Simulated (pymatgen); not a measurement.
# X-ray and neutron powder patterns of ZnGa₂S₄

ZnGa₂S₄, trigonal, space group R3̄m (No. 166), with a = 3.720 Å and c = 37.272 Å (computed by DFT). Both patterns were computed from this one structure by kinematic theory, for Co Kα radiation (1.7903 Å) and neutrons of 1.594 Å (nuclear scattering alone). The axis d doesn’t depend on the wavelength, so lines of the same planes stand at the same place.

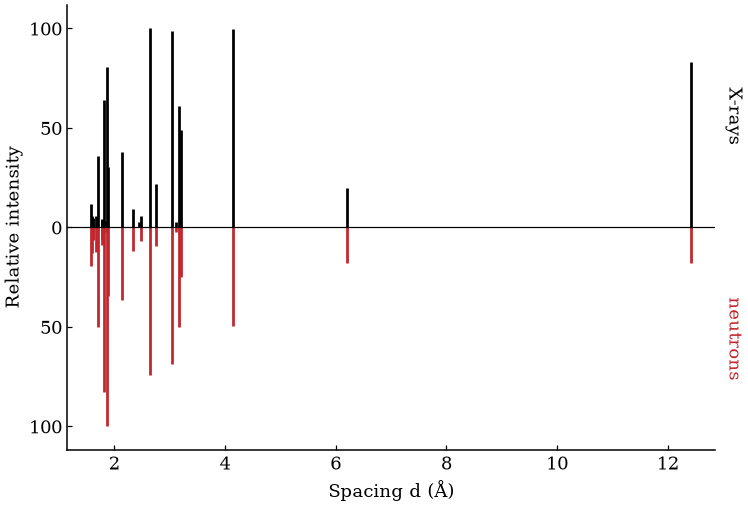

In the range that both cover, (018) (d = 2.650 Å) is the strongest line with X-rays and (110) (d = 1.860 Å) with neutrons. (003) goes from 83 % with X-rays to 18 % with neutrons. X-rays scatter from electrons, so Ga with 31 of them outweighs S with 16, and the atoms' scattering falls off towards small d. Neutrons scatter from nuclei, without such a fall-off, and with scattering lengths that have nothing to do with the number of electrons: 7.3 fm for Ga, 5.7 fm for Zn and 2.8 fm for S. The X-ray pattern was computed with B factors of 1.1 to 2.0 Å², the neutron pattern with B factors of 0.6 to 1.0 Å². Both patterns are scaled to their strongest line in the range shown; lines under about 2 % are missing. The run says nothing on whether this crystal structure is the stable one.

What the underlying runs cost (pymatgen, ZnGa2S4), all on 1 thread of Arm Neoverse V1, shared host:

| run | wall time |
| --- | --- |
| X-ray powder pattern | 1.5 s |
| neutron powder pattern | 1.5 s |
